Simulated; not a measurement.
# Charge state +2 of Br_C in SiC (F-43m), part 2 of 2

How does the lattice of SiC (F-43m) respond to Br_C at charge +2, and which states lie at the filling edge? The model is a cell of 54 host atoms with 1 C taken out and 1 Br put in.

Plane-wave PAW DFT, r2SCAN; relaxation and single points of a defect supercell at fixed charge in a uniform background.

So far: Set-up; Relaxation, r2SCAN.

## (2) Relaxation, r2SCAN (continued)

Level of this step: plane-wave PAW DFT, r2SCAN; relaxation of all atoms of a defect supercell at fixed charge in a uniform background; PAW set soft_1.

Step by step:

| step | energy less that of the first step (eV) | largest force component (eV/Å) |
| --- | --- | --- |
| 1 | 0.0000 | 11.3978 |
| 2 | -9.3123 | 5.2805 |
| 3 | -13.3882 | 1.0263 |
| 4 | -13.5911 | 0.2200 |
| 5 | -13.5989 | 0.1203 |
| 6 | -13.6002 | 0.0369 |
| 7 | -13.6000 | 0.0332 |
| 8 | -13.6002 | 0.0365 |
| 9 | -13.6000 | 0.0315 |
| 10 | -13.6003 | 0.0040 |

Relaxation steps 7, 9 were tried and not accepted.

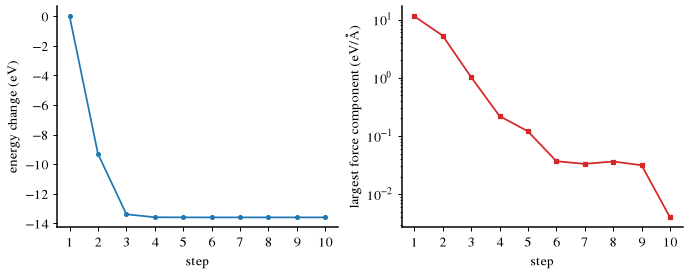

Energy and largest force along the relaxation.

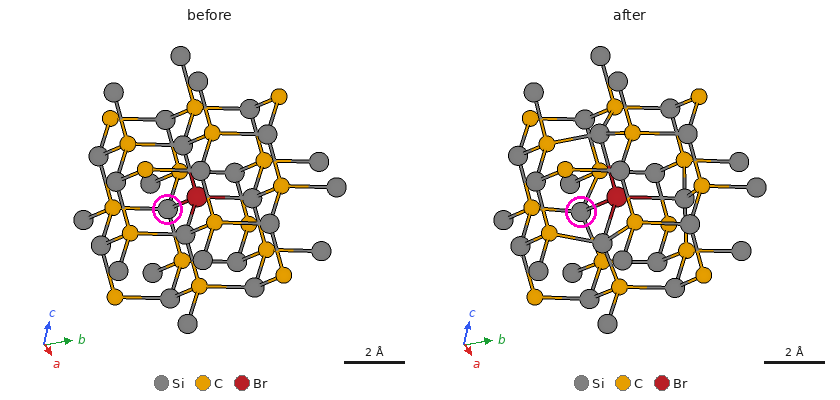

Before and after: the atoms that start within 5 Å of the centre. Si27, which moves most, is ringed if it is among them.

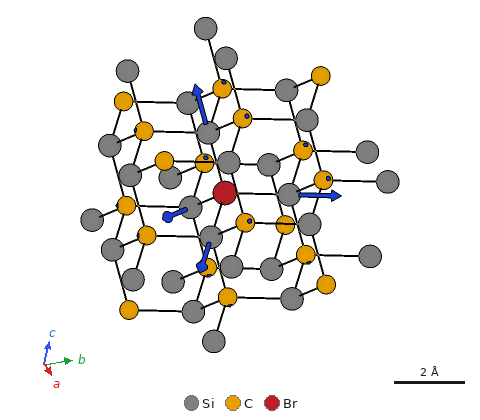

Displacements in the relaxation from the typed sites near the centre, exaggerated, the mean shift taken out; the longest in the cell stands for 0.44 Å.

The atoms that moved most (Å, from the sites as typed, ahead of the random displacement, the mean shift of all atoms taken out):

| atom | dx | dy | dz | length |
| --- | --- | --- | --- | --- |
| Si27 | -0.252 | -0.252 | -0.252 | 0.436 |
| Si45 | -0.248 | 0.248 | 0.248 | 0.429 |
| Si29 | 0.247 | 0.247 | -0.248 | 0.428 |
| Si33 | 0.247 | -0.248 | 0.247 | 0.428 |
| C22 | -0.018 | 0.016 | -0.018 | 0.030 |
| C10 | 0.016 | -0.018 | -0.018 | 0.030 |
| C26 | -0.018 | -0.018 | 0.016 | 0.030 |
| C46 | 0.016 | 0.018 | 0.018 | 0.030 |

The largest force component ends at 0.0040 eV/Å, within the tolerance of 0.02 eV/Å. The energy fell by 13.60 eV, counted from the randomly displaced start.

Neighbours of Br28 at the end:

| atom | distance (Å) |
| --- | --- |
| Si33 | 2.316 |
| Si29 | 2.316 |
| Si45 | 2.316 |
| Si27 | 2.320 |
| C22 | 3.104 |
| C26 | 3.104 |
| C10 | 3.104 |
| C40 | 3.105 |
| C44 | 3.105 |
| C24 | 3.105 |
| C32 | 3.105 |
| C12 | 3.105 |
| C16 | 3.105 |
| C46 | 3.108 |
| C30 | 3.108 |
| C34 | 3.108 |

## (3) Single point on the relaxed structure

This run also reports how far each state near the gap is spread, and the spin density at the nuclei.

Input file qp2_M1.point/input.yaml:

```yaml
crystal:
  checkpoint: "../qp2_M1.relax.run"
  host: checkpoint
total_charge: 2
basis:
  ecutwfc: 500
  xc_grid: 2
hamiltonian:
  xc: r2scan
  pseudopotentials: { kind: paw, paw: { folder: soft_1 } }
kpoints:
  mp_grid: { grid: [2, 2, 2], shift: [0.5, 0.5, 0.5] }
magnetization:
  spin_polarized: true
  initial_magnetization: 1
  spin_locking: { lock_magnetization: hard }
scf:
  occupations: { method: fixed }
  max_iter: 60
output:
  forces: true
  eigenvalues: true
  charged_corrections:
    epsilon: 7.06
    static_epsilon: 10.43
    defect_position: [0.416667, 0.416667, 0.416667]
  eigenstates: { localisation: true }
  populations: true
  efg: {}
checkpoint:
  read: "../qp2_M1.relax.run"
  write: "../qp2_M1.point.run"
  compress: false
  write_wavefunctions: false
  write_every: 100000
```

The run is started by

```console
> dft run input.yaml --threads 4 --pin off --max-ram 7536MiB --backend cpu --events-out ev --progress --plain --runs-dir out
```

Numbers of over 12 decimals in the logs are rounded to 6 here.

Log:

```text
[...]
Warning: at least one further symmetry operation maps every atom of the structure, as the run holds it, onto an atom to within 2.17e-5 (fractional), and is not used: no operation is sought that the atoms, as the run holds them, miss by more than 2.00e-5, [...]
[...]
crystal.checkpoint: the structure is that of <dir>, a `relax` run, at its step 10: its result, under r2scan at a charge of 2 e; 54 atoms read, 0 with a starting moment; crystal.structure_sha256 for this input is
[...]
Crystal: 54 atoms, lattice volume = 558.142 Å³
Basis set: ecut = 500 eV, 14163 PW (Γ), exchange–correlation on 144×144×144 points (8 copies of the dense FFT grid, shifted against one another)
Bands: 163, of which v1, the nominal top of the filled ones, is band 109 counted from 1 (108 counted from 0)
Symmetry: 1 space group operations
[...]
k-points: 4 of 8 (time reversal used)
[...]
Stability of the state it starts from, as read at its close in the collinear treatment: not read, because the mixer in use, unlike msr1, does not test its closes by its own steps (another_mixer); its run was given moments
Starting moments: Σ|m| = 1 μB on 54 of 54 sites; this step starts from the density that it was given
[...]
SCF iter   1: F=—  HF=-26623.137687 eV  |F-HF|=—  |Δ(HF+E_count)|=         —  Δρ=8.22e-7 (↑8.22e-7 ↓8.05e-7)  dr2=1.34e-8  dr2_τ=4.35e-11  dr2_m=1.74e-11  M=1.000 μB ∫|m|=1.099 μB  β_m=1.20  ethr=1.96e-11  ⟨swp⟩=3.5  Hψ=3064  notcnv=0
[...]
SCF iter   2: F=-26623.137687 eV  HF=-26623.137687 eV  |F-HF|=2.99e-9  |Δ(HF+E_count)|=   2.56e-9  Δρ=6.37e-7 (↑6.37e-7 ↓6.16e-7)  dr2=7.84e-9  dr2_τ=2.52e-11  dr2_m=4.14e-12  M=1.000 μB ∫|m|=1.099 μB  ethr=6.18e-12  ⟨swp⟩=2.1  Hψ=2205  notcnv=0
SCF 1 converged in 2 iterations: F = -26623.137687 eV  dr2 = 7.84e-9
[...]
this state was not tested for a lower state beside it, because the mixer in use, unlike msr1, does not test its closes by its own steps (another_mixer; see scf.mixing.algorithm and scf.lower_state_search)
SCF converged after 2 iterations
Magnetization: 1.0000 μB (109.0000 up, 108.0000 down)
Absolute magnetization: 1.1028 μB (∫|ρ↑−ρ↓|, with the PAW one-centre terms)
[...]
Per-site moments (μB) at R_I (Å): [(0.00217523, 0.776557), (0.00716853, 0.777586), (0.00482189, 0.774843), [... 51 left out ...]
Free energy (F): -26623.137687 eV
[...]
Internal energy: -26623.137687 eV  (E = F + TS)
E sigma→0 (E₀):  -26623.137687 eV
Fermi energy:    11.463706 (↑ 11.463706, ↓ 9.502194) eV
[...]
--- Forces (eV/Å), atoms counted from 1 ---
  atom   1  Si    -0.00043505     0.00005651     0.00009294
  atom   2  C      0.00055663     0.00008770     0.00016511
  [... 13 atoms left out ...]
  atom  16  C      0.00125938     0.00052312    -0.00115027
  [... 10 atoms left out ...]
  atom  27  Si     0.00157158     0.00361466     0.00404393
  atom  28  Br    -0.00230338    -0.00067256    -0.00075036
  atom  29  Si    -0.00108701     0.00173689    -0.00327144
  atom  30  C      0.00110075     0.00010442     0.00197910
  [... 1 atom left out ...]
  atom  32  C      0.00068661     0.00167991    -0.00100902
  atom  33  Si    -0.00094953    -0.00323893     0.00210905
  atom  34  C      0.00143792     0.00190778     0.00015952
  [... 10 atoms left out ...]
  atom  45  Si    -0.00135189    -0.00194741    -0.00197962
  atom  46  C      0.00107456     0.00134067     0.00137792
  [... 8 atoms left out ...]
  max |Σ_I F_I| component: 1.65e-3 eV/Å
--- PAW observables at the nuclei: V_zz in 10²¹ V/m², potentials from the cell's mean, atoms counted from 1 ---
  [... 30 lines on atoms farther from the defect left out ...]
  atom  16  C  V_zz =    +0.678514   η = 0.1048   by run symmetry: allowed
            electrostatic potential = -418.832507 V   contact ρ = 865.608175 e/Å³   contact ρ_s (e/Å³): all electrons +0.093885, valence +0.083842
  [... 20 lines on atoms farther from the defect left out ...]
  atom  27  Si V_zz =   +10.904814   η = 0.0005   by run symmetry: allowed
[...]
atom  28  Br V_zz =    +0.425764   η = 0.0807   by run symmetry: allowed
[...]
atom  29  Si V_zz =   +10.739061   η = 0.0129   by run symmetry: allowed
[...]
atom  30  C  V_zz =    +0.681139   η = 0.2416   by run symmetry: allowed
[...]
atom  32  C  V_zz =    +0.678819   η = 0.1054   by run symmetry: allowed
[...]
atom  33  Si V_zz =   +10.740310   η = 0.0130   by run symmetry: allowed
[...]
atom  34  C  V_zz =    +0.680916   η = 0.2419   by run symmetry: allowed
[...]
atom  45  Si V_zz =   +10.730155   η = 0.0129   by run symmetry: allowed
[...]
atom  46  C  V_zz =    +0.682650   η = 0.2406   by run symmetry: allowed
[...]
--- Charged-cell corrections in eV (Makov–Payne, q = +2.000 e, ε = 7.060 of the electrons, 10.430 with the ions) ---
[...]
E_corr1          = +1.430985  (monopole, q²α_M/2εL)
  F Makov-Payne    = n/a  (the rows are of the electrons' constant alone; dft place-levels tells what screens the charge)
[...]
--- Band table (eV; the first three rows and the last of 8) ---
[...]
[... further k-points left out ...]
--- Löwdin populations: 54 sites ---
  site symbol       q [e]    m [muB]
     0     Si      2.9246     0.0111
     1      C      4.9590     0.0140
  [... 13 atoms left out ...]
    15      C      4.9573     0.0008
  [... 10 atoms left out ...]
    26     Si      2.9799     0.0788
    27     Br      6.5865     0.0242
    28     Si      2.9821     0.0841
    29      C      4.9599     0.0080
  [... 1 atom left out ...]
    31      C      4.9573     0.0007
    32     Si      2.9820     0.0840
    33      C      4.9599     0.0080
  [... 10 atoms left out ...]
    44     Si      2.9823     0.0848
    45      C      4.9599     0.0081
  [... 8 atoms left out ...]
  spilling = 0.010786 (of n_electrons = 217.000000)
```

Run time: 29 s. Hardware: 4 threads of Intel Xeon Platinum 8375C at 2.90GHz (Ice Lake), shared host; peak memory 2.8 GiB; 1.8 min of CPU time.

From eigenstates.tsv, first k-point; energies on the run's zero. The participation number counts the atoms that a state is spread over, of 54; bands count from 0.

| spin | band | energy (eV) | occupation | participation | largest share on | share |
| --- | --- | --- | --- | --- | --- | --- |
| down | 102 | 8.804 | 1.00 | 37.6 | C12 | 0.04 |
| down | 103 | 8.888 | 1.00 | 32.3 | C2 | 0.06 |
| down | 104 | 8.981 | 1.00 | 41.5 | C20 | 0.04 |
| down | 105 | 8.981 | 1.00 | 41.5 | C4 | 0.04 |
| down | 106 | 9.502 | 1.00 | 35.7 | C20 | 0.05 |
| down | 107 | 9.502 | 1.00 | 35.7 | C18 | 0.05 |
| down | 108 | 11.802 | 0.00 | 32.4 | Si27 | 0.07 |
| down | 109 | 12.216 | 0.00 | 33.4 | Si45 | 0.09 |
| down | 110 | 12.217 | 0.00 | 33.4 | Si33 | 0.08 |
| down | 111 | 12.777 | 0.00 | 24.4 | Si27 | 0.13 |
| down | 112 | 13.109 | 0.00 | 41.0 | Br28 | 0.05 |
| up | 103 | 8.869 | 1.00 | 32.1 | C2 | 0.06 |
| up | 104 | 8.972 | 1.00 | 41.5 | C20 | 0.04 |
| up | 105 | 8.972 | 1.00 | 41.5 | C4 | 0.04 |
| up | 106 | 9.492 | 1.00 | 35.6 | C50 | 0.05 |
| up | 107 | 9.492 | 1.00 | 35.6 | C18 | 0.05 |
| up | 108 | 11.464 | 1.00 | 30.6 | Si27 | 0.07 |
| up | 109 | 11.987 | 0.00 | 29.8 | Si45 | 0.11 |
| up | 110 | 11.990 | 0.00 | 29.8 | Si33 | 0.09 |
| up | 111 | 12.467 | 0.00 | 21.1 | Si27 | 0.15 |
| up | 112 | 13.023 | 0.00 | 41.2 | Br28 | 0.05 |
| up | 113 | 13.023 | 0.00 | 41.2 | Br28 | 0.05 |

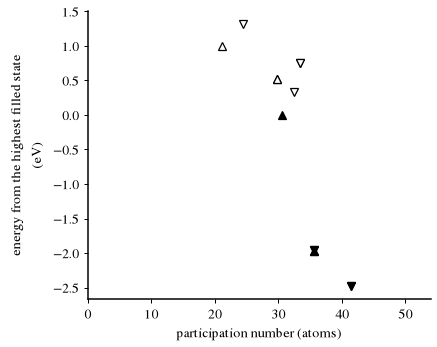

States next to the filling edge at the first k-point: energy against spread. Filled marks are occupied, open marks empty; triangles up and down are the spins.

Under r2SCAN at the first k-point of a 2×2×2 shifted mesh, the highest filled state is spin up, spread over 31 of 54 atoms, and the lowest empty one, 0.34 eV above it, is spin down, spread over 32 of 54 atoms.

Löwdin populations of the atoms near the centre, and their excess over far atoms of the same element, which can also hold differences between inequivalent host sites (the log counts sites from 0):

| atom | distance from the centre (Å) | electrons | excess |
| --- | --- | --- | --- |
| Br28 | 0.01 | 6.587 | - |
| Si33 | 2.31 | 2.982 | 0.052 |
| Si29 | 2.31 | 2.982 | 0.052 |
| Si45 | 2.32 | 2.982 | 0.052 |
| Si27 | 2.33 | 2.980 | 0.050 |
| C34 | 3.10 | 4.960 | 0.002 |
| C30 | 3.10 | 4.960 | 0.002 |
| C46 | 3.10 | 4.960 | 0.002 |

The atoms' spheres hold 0.19 of the 1 μB, none over 0.02 μB.

Contact couplings A = (2/3) μ0 ge μB gN μN ρs / (2S h), for each element's most abundant magnetic isotope:

| atom | isotope | distance from the centre (Å) | contact spin density (e/Å³) | A (MHz) |
| --- | --- | --- | --- | --- |
| Br28 | 79Br | 0.01 | 3.73 | 620.6 |
| Si27 | 29Si | 2.33 | 0.270 | -35.6 |
| Si45 | 29Si | 2.32 | 0.225 | -29.6 |
| Si29 | 29Si | 2.31 | 0.223 | -29.4 |
| Si33 | 29Si | 2.31 | 0.223 | -29.4 |
| C46 | 13C | 3.10 | 0.141 | 23.5 |
| C30 | 13C | 3.10 | 0.141 | 23.4 |
| C34 | 13C | 3.10 | 0.140 | 23.4 |
| C2 | 13C | 5.33 | 0.139 | 23.2 |
| C10 | 13C | 3.11 | 0.120 | 20.0 |

From the caveats of place-levels on the r2SCAN run of this state at a 2×2×2 shifted mesh, each cut to its opening words:

- charge +2 (1 μB): it parts from the run at its places by a charge that spreads by about 2 Å along one vector (1.3 Å or more is wide), by its potential at epsilon 7.06, taken for [...]
- charge +2 (1 μB): its alignment with the host at atomic sites is doubtful: the mean over the far sites moves by -0.2017 eV from their farther parts to their nearer, more than [...]
- charge +2 (1 μB): flagged: stability check not made

## (4) What came out

```json
{"charge": "+2", "total moment": "1.00 μB, locked in the input", "energy gained in the first finished relaxation of this state as set up": "13.60 eV, from the randomly displaced start", "largest displacement from the ideal sites": "0.44 Å", "neighbours of Br28": "Si 2.32, Si 2.32, Si 2.32, Si 2.32, C 3.10, C 3.10, C 3.10, C 3.10, C 3.10, C 3.10, C 3.10, C 3.10, C 3.10, C 3.11 Å", "move of Br28 off its site": "0.00 Å", "highest filled state at the first k-point": "spin up, spread over 31 of 54 atoms", "lowest empty state at the first k-point": "0.34 eV above it, spin down, spread over 32 of 54 atoms"}
```

At charge +2 the cell relaxes by 13.60 eV from its start (a figure that depends in part on that start) in its first finished relaxation; after the last one (r2SCAN) atoms stand up to 0.44 Å from the ideal sites; at the first k-point the highest filled state is spread over 31 of 54 atoms and the lowest empty one lies 0.34 eV above it. place-levels (r2SCAN) holds charge +2 at 1 μB, and puts (+2/+1) at 1.20 eV above the valence top, with a gap of 1.71 eV. The energy fell by 13.600 eV from the randomly displaced start; against the sites as typed, Si27 ends farthest off, by 0.44 Å, once the mean shift is taken out. Against a neutral run at the same places, place-levels reads the difference in charge as wide (2.02 Å where it is widest against the cell, wide from 1.31 Å); the carrier so read can be that of either run. Under r2SCAN the spin or a carrier reads as spread out; as far as it is, those hyperfine couplings shrink as the cell grows and aren't those of a centre alone. What this leaves open: r2SCAN makes the gap too small and tends to spread out bound carriers.

[Logs are printed without paths, hosts, clocks, repeated set-up lines and the standing remarks that a program may print on its own settings, such as how far it seeks lower states.]

[Hosts, paths, dates, database ids (printed as entryN), source tags and the programs' standing remarks are cut or masked in the printed files.]

[A defect's name tells the site on which it was built; relaxed atoms can leave that site.]

[For some hosts the program warned that the k-mesh of the response run may be too coarse for force constants and the static dielectric constant; such warnings are not shown here.]
